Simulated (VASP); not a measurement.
# Core-hole spectrum of ThSO, part 3 of 4

Aim: an X-ray absorption edge of ThSO by the supercell core-hole method. The cell has space group P4/nmm. The start is a cell from a database of measured crystal structures.

VASP 6.6.1, plane waves and PAW; the level of theory is named at each step.

So far: The structure; Supercell without a hole.

**3. K edge, Wyckoff site O a, full hole**

This step: supercell core-hole method, LDA, full hole; plane waves and PAW (O, Th, S, O) (VASP 6.6.1).

One core electron is taken from the first atom, which POSCAR lists as a species of its own, and NELECT stays that of the neutral valence shell, so the cell is charged against a background. NBANDS covers the range above the edge. The first density still holds the charge taken from the core, which is what the BRMIX lines of the log report.

Input file INCAR:

```
SYSTEM = ThSO
PREC = Accurate
ENCUT = 400
EDIFF = 1E-06
NELM = 100
ISMEAR = 0
SIGMA = 0.05
LREAL = Auto
ALGO = Normal
GGA = CA
NBANDS = 680
LASPH = .TRUE.
LWAVE = .FALSE.
LCHARG = .FALSE.
ICORELEVEL = 2
CLNT = 1
CLN = 1
CLL = 0
CLZ = 1
CH_LSPEC = .TRUE.
CH_NEDOS = 1500
CH_SIGMA = 0.5
NELECT = 384
```

Input file POSCAR:

```
ThSO
1.0
    7.9260000000      0.0000000000      0.0000000000
    0.0000000000      7.9260000000      0.0000000000
    0.0000000000      0.0000000000     13.4920000000
O Th S O
1 16 16 15
Direct
    0.2500000000      0.2500000000      0.0000000000
    0.2500000000      0.0000000000      0.4000000000
    0.2500000000      0.0000000000      0.9000000000
    0.2500000000      0.5000000000      0.4000000000
    0.2500000000      0.5000000000      0.9000000000
    0.7500000000      0.0000000000      0.4000000000
    0.7500000000      0.0000000000      0.9000000000
    0.7500000000      0.5000000000      0.4000000000
    0.7500000000      0.5000000000      0.9000000000
    0.0000000000      0.2500000000      0.1000000000
    0.0000000000      0.2500000000      0.6000000000
    0.0000000000      0.7500000000      0.1000000000
    0.0000000000      0.7500000000      0.6000000000
    0.5000000000      0.2500000000      0.1000000000
    0.5000000000      0.2500000000      0.6000000000
    0.5000000000      0.7500000000      0.1000000000
    0.5000000000      0.7500000000      0.6000000000
    0.2500000000      0.0000000000      0.1765000000
    0.2500000000      0.0000000000      0.6765000000
    0.2500000000      0.5000000000      0.1765000000
    0.2500000000      0.5000000000      0.6765000000
    0.7500000000      0.0000000000      0.1765000000
    0.7500000000      0.0000000000      0.6765000000
    0.7500000000      0.5000000000      0.1765000000
    0.7500000000      0.5000000000      0.6765000000
    0.0000000000      0.2500000000      0.3235000000
    0.0000000000      0.2500000000      0.8235000000
    0.0000000000      0.7500000000      0.3235000000
    0.0000000000      0.7500000000      0.8235000000
    0.5000000000      0.2500000000      0.3235000000
    0.5000000000      0.2500000000      0.8235000000
    0.5000000000      0.7500000000      0.3235000000
    0.5000000000      0.7500000000      0.8235000000
    0.2500000000      0.2500000000      0.5000000000
    0.2500000000      0.7500000000      0.0000000000
    0.2500000000      0.7500000000      0.5000000000
    0.7500000000      0.2500000000      0.0000000000
    0.7500000000      0.2500000000      0.5000000000
    0.7500000000      0.7500000000      0.0000000000
    0.7500000000      0.7500000000      0.5000000000
    0.0000000000      0.0000000000      0.0000000000
    0.0000000000      0.0000000000      0.5000000000
    0.0000000000      0.5000000000      0.0000000000
    0.0000000000      0.5000000000      0.5000000000
    0.5000000000      0.0000000000      0.0000000000
    0.5000000000      0.0000000000      0.5000000000
    0.5000000000      0.5000000000      0.0000000000
    0.5000000000      0.5000000000      0.5000000000
```

Input file KPOINTS:

```
Automatic mesh
0
Gamma
2 2 2
0 0 0
```

Potentials, in the order of the species: O, Th, S and O (PBE family, release 64).

Started as:

```
$ mpirun -np 8 vasp_std
```

The log of the run:

```text
[banner, memory and clock lines left out]
running    8 mpi-ranks, on    1 nodes
 distrk:  each k-point on    8 cores,    1 groups
 distr:  one band on    1 cores,    8 groups

 POSCAR found type information on POSCAR O ThS O
 POSCAR found :  4 types and      48 ions
 [... a notice as in an earlier step ...]

 [... a notice as in an earlier step ...]

 LDA part: xc-table for (Slater(with rela. corr.)+CA(PZ))
 , standard interpolation
 POSCAR, INCAR and KPOINTS ok, starting setup
 FFT: planning ... GRIDC
 FFT: planning ... GRID_SOFT
 FFT: planning ... GRID
 WAVECAR not read
 entering main loop
       N       E                     dE             d eps       ncg     rms          rms(c)
DAV:   1     0.269626325668E+04    0.26963E+04   -0.10628E+05  8160   0.442E+02
DAV:   2    -0.308442293230E+03   -0.30047E+04   -0.26592E+04  8352   0.155E+02
DAV:   3    -0.647237699898E+03   -0.33880E+03   -0.32145E+03  9608   0.550E+01
DAV:   4    -0.667380518762E+03   -0.20143E+02   -0.19577E+02 11040   0.102E+01
DAV:   5    -0.667787180853E+03   -0.40666E+00   -0.40589E+00 10960   0.164E+00BRMIX: very serious problems
 the old and the new charge density differ
 old charge density:   385.00000 new  383.99995
    0.140E+02
DAV:   6    -0.600643473518E+03    0.67144E+02   -0.39818E+01 11496   0.129E+01    0.114E+02
DAV:   7    -0.599903978736E+03    0.73949E+00   -0.31249E+01 10072   0.542E+00    0.710E+01
DAV:   8    -0.599784879890E+03    0.11910E+00   -0.55710E+00  9864   0.275E+00    0.245E+01
DAV:   9    -0.599172039014E+03    0.61284E+00   -0.91494E-01  9696   0.143E+00    0.640E+00
DAV:  10    -0.599145167290E+03    0.26872E-01   -0.26871E-01 10440   0.396E-01    0.279E+00
DAV:  11    -0.599144876770E+03    0.29052E-03   -0.15242E-02  9624   0.119E-01    0.234E+00
DAV:  12    -0.599143600581E+03    0.12762E-02   -0.21817E-03 12056   0.445E-02    0.421E-01
DAV:  13    -0.599143551313E+03    0.49268E-04   -0.32816E-04 10568   0.158E-02    0.234E-01
DAV:  14    -0.599143545466E+03    0.58476E-05   -0.70948E-05 12232   0.813E-03    0.253E-02
DAV:  15    -0.599143545382E+03    0.83044E-07   -0.78106E-06  9528   0.314E-03
   1 F= -.59914355E+03 E0= -.59914355E+03  d E =-.258226E-19
 Starting Core_Hole_Spec
 Ending Core_Hole_Spec
```

Elapsed: 20 min, on 8 MPI ranks of AMD EPYC 7R43, shared host; peak memory 2.8 GiB; 2.6 h of CPU time.

OUTCAR, selected parts (step 3):

```text
NELECT = 384

 ion  position               nearest neighbor table
   1  0.250  0.250  0.000-   3 2.40   5 2.40  10 2.40  14 2.40
   2  0.250  0.000  0.400-  34 2.40  36 2.40  42 2.40  46 2.40  26 2.99  28 2.99  30 2.99  32 2.99
                            18 3.02
   3  0.250  0.000  0.900-   1 2.40  35 2.40  41 2.40  45 2.40  33 2.99  27 2.99  29 2.99  31 2.99
                            19 3.02
   4  0.250  0.500  0.400-  34 2.40  36 2.40  44 2.40  48 2.40  26 2.99  28 2.99  30 2.99  32 2.99
                            20 3.02
   5  0.250  0.500  0.900-   1 2.40  35 2.40  43 2.40  47 2.40  33 2.99  27 2.99  29 2.99  31 2.99
                            21 3.02
   6  0.750  0.000  0.400-  38 2.40  40 2.40  42 2.40  46 2.40  26 2.99  28 2.99  30 2.99  32 2.99
                            22 3.02
   7  0.750  0.000  0.900-  37 2.40  39 2.40  41 2.40  45 2.40  27 2.99  29 2.99  31 2.99  33 2.99
                            23 3.02
   8  0.750  0.500  0.400-  38 2.40  40 2.40  44 2.40  48 2.40  26 2.99  28 2.99  30 2.99  32 2.99
                            24 3.02
   9  0.750  0.500  0.900-  37 2.40  39 2.40  43 2.40  47 2.40  27 2.99  29 2.99  31 2.99  33 2.99
                            25 3.02
  10  0.000  0.250  0.100-   1 2.40  37 2.40  41 2.40  43 2.40  24 2.99  18 2.99  20 2.99  22 2.99
                            26 3.02
  11  0.000  0.250  0.600-  34 2.40  38 2.40  42 2.40  44 2.40  19 2.99  21 2.99  23 2.99  25 2.99
                            27 3.02
  12  0.000  0.750  0.100-  35 2.40  39 2.40  41 2.40  43 2.40  18 2.99  20 2.99  22 2.99  24 2.99
                            28 3.02
  13  0.000  0.750  0.600-  36 2.40  40 2.40  42 2.40  44 2.40  19 2.99  21 2.99  23 2.99  25 2.99
                            29 3.02
  14  0.500  0.250  0.100-   1 2.40  37 2.40  45 2.40  47 2.40  24 2.99  18 2.99  20 2.99  22 2.99
                            30 3.02
  15  0.500  0.250  0.600-  34 2.40  38 2.40  46 2.40  48 2.40  19 2.99  21 2.99  23 2.99  25 2.99
                            31 3.02
  16  0.500  0.750  0.100-  35 2.40  39 2.40  45 2.40  47 2.40  18 2.99  20 2.99  22 2.99  24 2.99
                            32 3.02
  17  0.500  0.750  0.600-  36 2.40  40 2.40  46 2.40  48 2.40  19 2.99  21 2.99  23 2.99  25 2.99
                            33 3.02
  18  0.250  0.000  0.176-  10 2.99  12 2.99  14 2.99  16 2.99   2 3.02
  19  0.250  0.000  0.676-  11 2.99  13 2.99  15 2.99  17 2.99   3 3.02
  20  0.250  0.500  0.176-  10 2.99  12 2.99  14 2.99  16 2.99   4 3.02
  21  0.250  0.500  0.676-  11 2.99  13 2.99  15 2.99  17 2.99   5 3.02
  22  0.750  0.000  0.176-  10 2.99  12 2.99  14 2.99  16 2.99   6 3.02
  23  0.750  0.000  0.676-  11 2.99  13 2.99  15 2.99  17 2.99   7 3.02
[...]
47  0.500  0.500  0.000-   5 2.40   9 2.40  14 2.40  16 2.40
  48  0.500  0.500  0.500-   4 2.40   8 2.40  15 2.40  17 2.40

 Found      6 irreducible k-points:

   k-points           NKPTS =      6   k-points in BZ     NKDIM =      6   number of bands    NBANDS=    680

 the core state eigenenergies are
   1-  1s   -566.7345
   2-  1s-109980.7868  2s -20378.5902  2p -17040.1871  3s  -5097.1117  3p  -4165.6920
       3d  -3333.4244  4s  -1271.0471  4p   -966.6762  4d   -652.0144  4f   -315.1194
       5s   -268.5410  5p   -175.8441  5d    -76.2535
   3-  1s-109981.3172  2s -20379.1207  2p -17040.7175  3s  -5097.6426  3p  -4166.2230
       3d  -3333.9553  4s  -1271.5810  4p   -967.2105  4d   -652.5489  4f   -315.6538
       5s   -269.0798  5p   -176.3842  5d    -76.7957
   4-  1s-109980.7868  2s -20378.5902  2p -17040.1871  3s  -5097.1117  3p  -4165.6920
       3d  -3333.4244  4s  -1271.0471  4p   -966.6762  4d   -652.0144  4f   -315.1194
       5s   -268.5410  5p   -175.8441  5d    -76.2535
   5-  1s-109981.3172  2s -20379.1207  2p -17040.7175  3s  -5097.6426  3p  -4166.2230
       3d  -3333.9553  4s  -1271.5810  4p   -967.2105  4d   -652.5489  4f   -315.6538
       5s   -269.0798  5p   -176.3842  5d    -76.7957
   6-  1s-109980.7689  2s -20378.5727  2p -17040.1696  3s  -5097.0946  3p  -4165.6749
       3d  -3333.4073  4s  -1271.0299  4p   -966.6590  4d   -651.9971  4f   -315.1022
       5s   -268.5236  5p   -175.8266  5d    -76.2357
   7-  1s-109980.9830  2s -20378.7876  2p -17040.3844  3s  -5097.3103  3p  -4165.8907
       3d  -3333.6230  4s  -1271.2462  4p   -966.8753  4d   -652.2135  4f   -315.3187
       5s   -268.7409  5p   -176.0441  5d    -76.4534
   8-  1s-109980.7689  2s -20378.5727  2p -17040.1696  3s  -5097.0946  3p  -4165.6749
       3d  -3333.4073  4s  -1271.0299  4p   -966.6590  4d   -651.9971  4f   -315.1022
       5s   -268.5236  5p   -175.8266  5d    -76.2357
   9-  1s-109980.9830  2s -20378.7876  2p -17040.3844  3s  -5097.3103  3p  -4165.8907
       3d  -3333.6230  4s  -1271.2462  4p   -966.8753  4d   -652.2135  4f   -315.3187
       5s   -268.7409  5p   -176.0441  5d    -76.4534
  10-  1s-109981.3172  2s -20379.1207  2p -17040.7175  3s  -5097.6426  3p  -4166.2230
       3d  -3333.9553  4s  -1271.5810  4p   -967.2105  4d   -652.5489  4f   -315.6538
       5s   -269.0798  5p   -176.3842  5d    -76.7957
  11-  1s-109980.7868  2s -20378.5902  2p -17040.1871  3s  -5097.1117  3p  -4165.6920
       3d  -3333.4244  4s  -1271.0471  4p   -966.6762  4d   -652.0144  4f   -315.1194
       5s   -268.5410  5p   -175.8441  5d    -76.2535
  12-  1s-109980.9830  2s -20378.7876  2p -17040.3844  3s  -5097.3103  3p  -4165.8907
       3d  -3333.6230  4s  -1271.2462  4p   -966.8753  4d   -652.2135  4f   -315.3187
       5s   -268.7409  5p   -176.0441  5d    -76.4534
  13-  1s-109980.7689  2s -20378.5727  2p -17040.1696  3s  -5097.0946  3p  -4165.6749
       3d  -3333.4073  4s  -1271.0299  4p   -966.6590  4d   -651.9971  4f   -315.1022
       5s   -268.5236  5p   -175.8266  5d    -76.2357
  14-  1s-109981.3172  2s -20379.1207  2p -17040.7175  3s  -5097.6426  3p  -4166.2230
       3d  -3333.9553  4s  -1271.5810  4p   -967.2105  4d   -652.5489  4f   -315.6538
[...]
47-  1s   -499.6036
  48-  1s   -499.1992

 E-fermi :   6.8325

 k-point     1 :       0.0000    0.0000    0.0000
  band No.  band energies     occupation
    ...
    188       5.7842      2.00000
    189       5.7842      2.00000
    190       6.3547      2.00000
    191       6.3547      2.00000
    192       6.5184      2.00000
    193       7.3263      0.00000
    194       8.0115      0.00000
    195       8.1175      0.00000
    196       8.8078      0.00000
    197       8.9947      0.00000
    ...

 k-point     2 :       0.5000    0.0000    0.0000
  band No.  band energies     occupation
    ...
    188       5.5771      2.00000
    189       5.9058      2.00000
    190       5.9504      2.00000
    191       6.0378      2.00000
    192       6.0667      2.00000
    193       8.3807      0.00000
    194       8.4388      0.00000
    195       8.6435      0.00000
    196       8.6964      0.00000
    197       8.9166      0.00000
    ...

  Total      -47.4720264    -47.4720264    -50.0614924      0.0000000      0.0000000      0.0000000
  in kB      -89.7354169    -89.7354169    -94.6302323      0.0000000      0.0000000      0.0000000
  external PRESSURE =     -91.3670220 kB  Pullay stress =       0.0000000 kB

 POSITION                                       TOTAL-FORCE (eV/Angst)
 -----------------------------------------------------------------------------------
      1.98150      1.98150      0.00000         0.000000      0.000000      0.000000
      1.98150      0.00000      5.39680         0.000000     -0.002950      0.553489
      1.98150      0.00000     12.14280         0.000000     -2.021618     -1.062100
      1.98150      3.96300      5.39680         0.000000      0.002950      0.553489
      1.98150      3.96300     12.14280         0.000000      2.021618     -1.062100
      5.94450      0.00000      5.39680         0.000000     -0.015800      0.484018
      5.94450      0.00000     12.14280         0.000000     -0.177725      0.128758
      5.94450      3.96300      5.39680         0.000000      0.015800      0.484018
      5.94450      3.96300     12.14280         0.000000      0.177725      0.128758
      0.00000      1.98150      1.34920        -2.021618      0.000000      1.062100
      0.00000      1.98150      8.09520        -0.002950      0.000000     -0.553489
      0.00000      5.94450      1.34920        -0.177725      0.000000     -0.128758
      0.00000      5.94450      8.09520        -0.015800      0.000000     -0.484018
      3.96300      1.98150      1.34920         2.021618      0.000000      1.062100
      3.96300      1.98150      8.09520         0.002950      0.000000     -0.553489
      3.96300      5.94450      1.34920         0.177725      0.000000     -0.128758
      3.96300      5.94450      8.09520         0.015800      0.000000     -0.484018
      1.98150      0.00000      2.38134         0.000000      0.315370      0.012513
      1.98150      0.00000      9.12734         0.000000      0.016745      0.652916
      1.98150      3.96300      2.38134         0.000000     -0.315370      0.012513
      1.98150      3.96300      9.12734         0.000000     -0.016745      0.652916
      5.94450      0.00000      2.38134         0.000000      0.180539      0.283384
      5.94450      0.00000      9.12734         0.000000      0.039664      0.573034
      5.94450      3.96300      2.38134         0.000000     -0.180539      0.283384
      5.94450      3.96300      9.12734         0.000000     -0.039664      0.573034
      0.00000      1.98150      4.36466         0.016745      0.000000     -0.652916
      0.00000      1.98150     11.11066         0.315370      0.000000     -0.012513
      0.00000      5.94450      4.36466         0.039664      0.000000     -0.573034
      0.00000      5.94450     11.11066         0.180539      0.000000     -0.283384
      3.96300      1.98150      4.36466        -0.016745      0.000000     -0.652916
      3.96300      1.98150     11.11066        -0.315370      0.000000     -0.012513
      3.96300      5.94450      4.36466        -0.039664      0.000000     -0.573034
      3.96300      5.94450     11.11066        -0.180539      0.000000     -0.283384
      1.98150      1.98150      6.74600         0.000000      0.000000      0.000000
      1.98150      5.94450      0.00000         0.000000      0.000000     -0.138958
      1.98150      5.94450      6.74600         0.000000      0.000000      0.007306
      5.94450      1.98150      0.00000         0.000000      0.000000      0.138958
      5.94450      1.98150      6.74600         0.000000      0.000000     -0.007306
[...]
-----------------------------------------------------------------------------------
    total drift:                                0.000000      0.000000      0.000000

  FREE ENERGIE OF THE ION-ELECTRON SYSTEM (eV)
  ---------------------------------------------------
  free  energy   TOTEN  =      -599.1435453825 eV

  energy  without entropy=     -599.1435453825  energy(sigma->0) =     -599.14354538

[... 7 parts as in an earlier step ...]

[... 4 further parts left out ...]
```

This step gave:

| Quantity | Value |
| --- | --- |
| free energy (TOTEN) | -599.1435 eV |
| Fermi energy | 6.832 eV |

The imaginary dielectric function times 10^5 has structure finer than the step of the table below, so its rows give means over 2 eV, whole bins alone (the curve runs from 517 to 562 eV). Peaks (eV: height): xx 524.4: 3.96, 526.7: 6.22, 530.9: 2.86, 533.4: 2.76, 537.9: 2.33, 540.9: 2.55; zz 524.3: 5.89, 527.3: 7.13, 531.0: 2.33, 540.2: 2.46.

Smoothed further by a Gaussian, to a width of roughly 1 to 1.2 eV in all; heights scale with one over the cell volume; the energy axis is the program's own, and the fall at its high end is where NBANDS ends. The imaginary dielectric function times 10^5 by photon energy; means over each step:

```csv
photon energy (eV),xx,zz
520,0.0132,0.0123
522,0.148,0.241
524,3.00,4.21
526,4.39,3.58
528,4.47,4.80
530,2.01,1.30
532,1.93,1.77
534,2.32,1.60
536,1.67,1.79
538,1.92,1.92
540,1.60,2.16
542,1.62,1.59
544,0.944,1.82
546,1.15,1.21
548,1.28,1.47
550,0.702,0.968
552,0.00302,0.00612
554,0,0
```

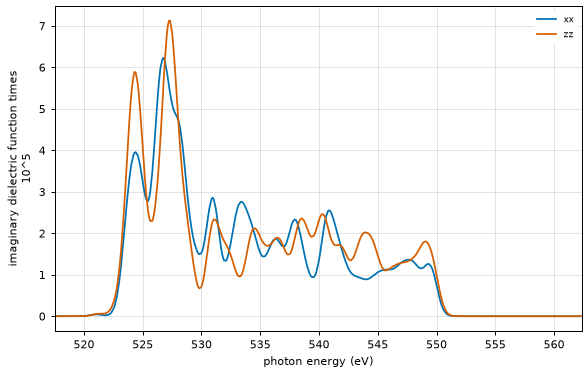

Imaginary dielectric function times 10^5 against photon energy.

The smoothed xx curve reaches a tenth of its top at about 523 eV.

(Part 3 of 4 ends here.)

[Lines on the potential files, build, host, timing and source positions are cut from VASP's logs without a mark.]

[Logs are printed without paths, hosts, clocks, repeated set-up lines and the standing remarks that a program may print on its own settings, such as how far it seeks lower states.]

[Hosts, paths, dates, database ids (printed as entryN), source tags and the programs' standing remarks are cut or masked in the printed files.]
